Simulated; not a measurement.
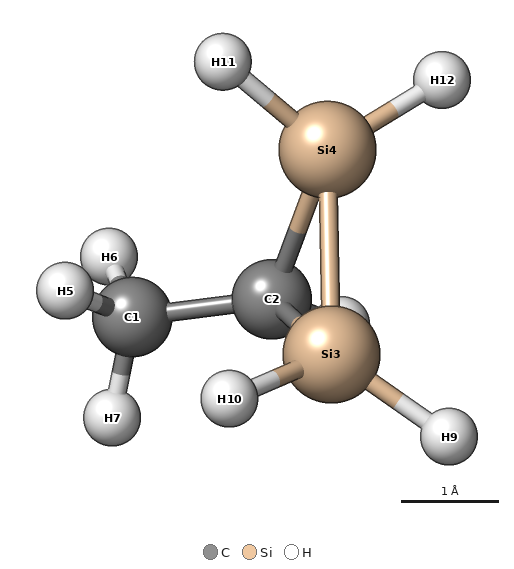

Fig. 1: The structure (ball-and-stick view, seen at a tilt; atoms are numbered from 1 in the order of the input). Bond lengths as drawn: C–C 1.52 Å, C–H 1.09 Å, C–Si 1.90 Å, H–Si 1.48 Å and Si–Si 2.25 Å.

**Single-point calculation, with input and output: C$_{2}$H$_{8}$Si$_{2}$**

- system: C$_{2}$H$_{8}$Si$_{2}$, SMILES CC1[SiH2][SiH2]1
- method: RKS PBE-D4/def2-TZVPP

The geometry comes from this level: PBE0-D4/def2-TZVP. Figures and captions count atoms from 1; the log counts them from 0 in places.

### Input
```yaml
crystal:
  periodic: [false, false, false]
  atoms:
    - {symbol: C, position_ang: [-0.883209, 1.160147, -0.636479]}
    - {symbol: C, position_ang: [-0.446201, 0.078180, 0.332727]}
    - {symbol: Si, position_ang: [1.356994, -0.077320, 0.921979]}
    - {symbol: Si, position_ang: [0.211473, -1.604486, -0.266454]}
    - {symbol: H, position_ang: [-0.173359, 1.268851, -1.460723]}
    - {symbol: H, position_ang: [-1.857769, 0.932935, -1.078364]}
    - {symbol: H, position_ang: [-0.956574, 2.134092, -0.143828]}
    - {symbol: H, position_ang: [-1.137967, -0.053063, 1.168235]}
    - {symbol: H, position_ang: [1.593428, -0.162896, 2.383196]}
    - {symbol: H, position_ang: [2.328938, 0.802736, 0.228500]}
    - {symbol: H, position_ang: [0.443468, -1.710843, -1.727602]}
    - {symbol: H, position_ang: [-0.402320, -2.823633, 0.312615]}
basis:
  gaussian: {orbitals: def2-TZVPP}
hamiltonian: {xc: pbe, dispersion: d4}
output: {forces: true, orbitals: {seedname: orbitals}}
```

Machine: 4 threads of AMD EPYC, 163 GiB of memory available, shared host.

Run as:
```bash
dft run in.yaml --threads 4 --pin off --events-out ev --progress --plain --max-ram 10444MiB
```

### Output
```
Functional definition: PBE
  name "PBE"
  cite "Perdew, Burke & Ernzerhof, Phys. Rev. Lett. 77, 3865 (1996) doi:10.1103/PhysRevLett.77.3865"
  parent pbe
  parameter kappa = 0.804
  parameter beta = 0.06672455060314922
  exchange = pbe_x(kappa = kappa, mu = beta*pi^2/3)
  correlation = pbe_c(beta = beta)
1408 factors; their error is unknown
mean field evaluation 1: about -17933.6851 eV, gradient 7.7e1 eV
mean field evaluation 2: about -17869.9325 eV, gradient 1.6e2 eV
mean field evaluation 4: about -17948.0769 eV, gradient 1.2e1 eV
mean field evaluation 8: about -17948.4569 eV, gradient 2.4e-1 eV
mean field evaluation 16: about -17948.4100 eV, gradient 4.5e-4 eV
mean field -17948.40996511 eV, -659.5919003484 hartree, gradient 2.9e-5 eV, S^2 0.000000; 0 other end points of the search recorded, 0 dependent functions left out
the calculation of the forces begins
reference -17948.41001460 eV, -659.5919021672 hartree; 24, 24 occupied and 234, 234 virtual orbitals, 1408 factors
Total energy: -17948.68127207 eV, -659.6018706953 hartree
Atom 0 at    -0.883209     1.160147    -0.636479 Å, force     0.001553    -0.009536     0.010805 eV/Å
Atom 1 at    -0.446201     0.078180     0.332727 Å, force    -0.039073     0.037487    -0.010549 eV/Å
Atom 2 at     1.356994    -0.077320     0.921979 Å, force     0.135501     0.014466     0.071437 eV/Å
Atom 3 at     0.211473    -1.604486    -0.266454 Å, force     0.016651    -0.143925    -0.051700 eV/Å
Atom 4 at    -0.173359     1.268851    -1.460723 Å, force     0.133260     0.027920    -0.164339 eV/Å
Atom 5 at    -1.857769     0.932935    -1.078364 Å, force    -0.195306    -0.039860    -0.094564 eV/Å
Atom 6 at    -0.956574     2.134092    -0.143828 Å, force    -0.015429     0.199908     0.092026 eV/Å
Atom 7 at    -1.137967    -0.053063     1.168235 Å, force    -0.132658    -0.023323     0.157795 eV/Å
Atom 8 at     1.593428    -0.162896     2.383196 Å, force     0.027934    -0.013857     0.159134 eV/Å
Atom 9 at     2.328938     0.802736     0.228500 Å, force     0.101733     0.091484    -0.079607 eV/Å
Atom 10 at     0.443468    -1.710843    -1.727602 Å, force     0.028492    -0.006138    -0.155578 eV/Å
Atom 11 at    -0.402320    -2.823633     0.312615 Å, force    -0.062658    -0.134625     0.065139 eV/Å
Dipole moment:    -0.118916     0.081243     0.010218 e Å
```

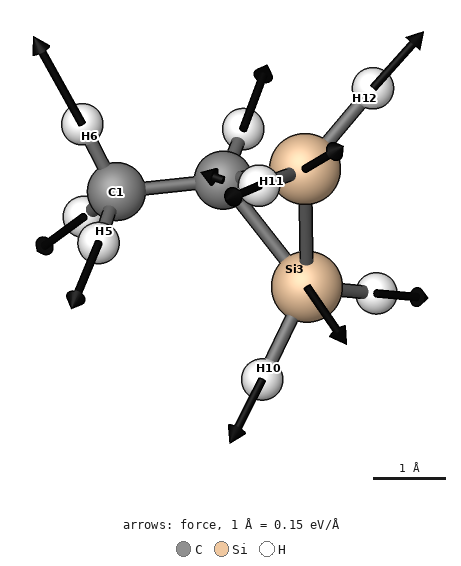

Fig. 2: Forces on the atoms as black arrows (ball-and-stick view, seen at a tilt; atoms are numbered from 1 in the order of the input); the smallest are left out. The largest act on H6, H7 (0.22 eV/Å); H5, H8 (0.21 eV/Å); H9, H10, H11, H12 (0.16 eV/Å); Si3, Si4 (0.15 eV/Å). The geometry is not a stationary point of this energy.

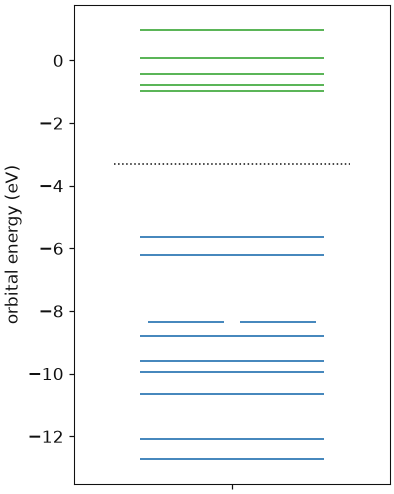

Fig. 3: Orbital energies near the frontier; the dotted line parts filled from empty levels, and levels within 0.02 eV of each other stand side by side. Highest filled −5.63 eV, lowest empty −0.97 eV, 4.66 eV apart.

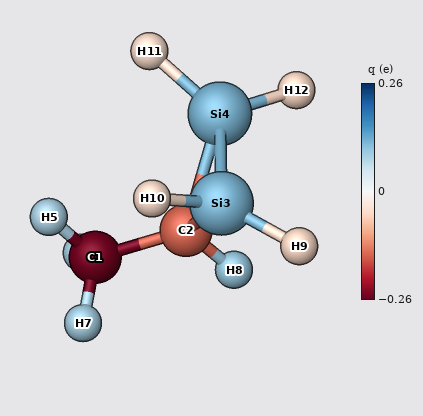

Fig. 4: Mulliken charges, as the colour of each atom (ball-and-stick view, seen at a tilt; atoms are numbered from 1 in the order of the input). By element: C −0.25 to −0.15, Si +0.12 and H −0.05 to +0.10 e.

### Key numbers

| quantity | value |
| --- | --- |
| outcome | converged |
| total energy | −17948.6813 eV |
| mean-field energy | −17948.4100 eV |
| dispersion energy | −0.2713 eV |
| SCF solution under orbital rotations | stable |
| HOMO | −5.63 eV |
| LUMO | −0.97 eV |
| largest force (length of the vector) | 0.221 eV/Å |
| dipole moment | 0.69 D |
| wall time | 2.8 s (CPU time 9.7 s) |
| peak memory | 0.35 GiB |
